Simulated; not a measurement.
# How LiF expands on heating

Griceite (LiF, space group Fm3̄m, No. 225); a = 3.909 Å. Computed with LDA phonons from the program in the quasi-harmonic approximation.

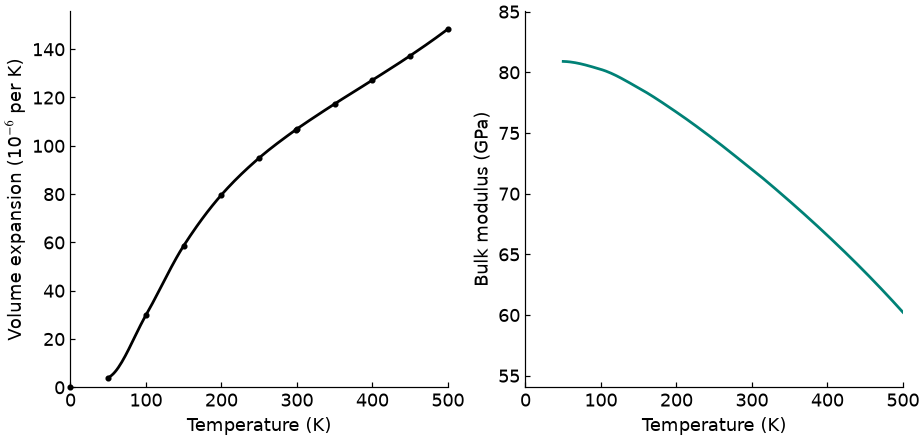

At 300 K the volume grows by 107.0 × 10⁻⁶ per kelvin, which is 35.7 × 10⁻⁶ for a length. The bulk modulus falls from 81 GPa near 0 K to 60 GPa at 500 K. The quasi-harmonic approximation behind this lets the phonons depend on the volume and on nothing else, which fails near melting.

Measured cost: 6.4 min on 4 threads of Arm Neoverse V1, shared host (DFPT phonons and thermal expansion, LDA, LiF, 2 atoms, k-mesh 12×12×12, cutoff 487.2 eV, q-mesh 4×4×4).
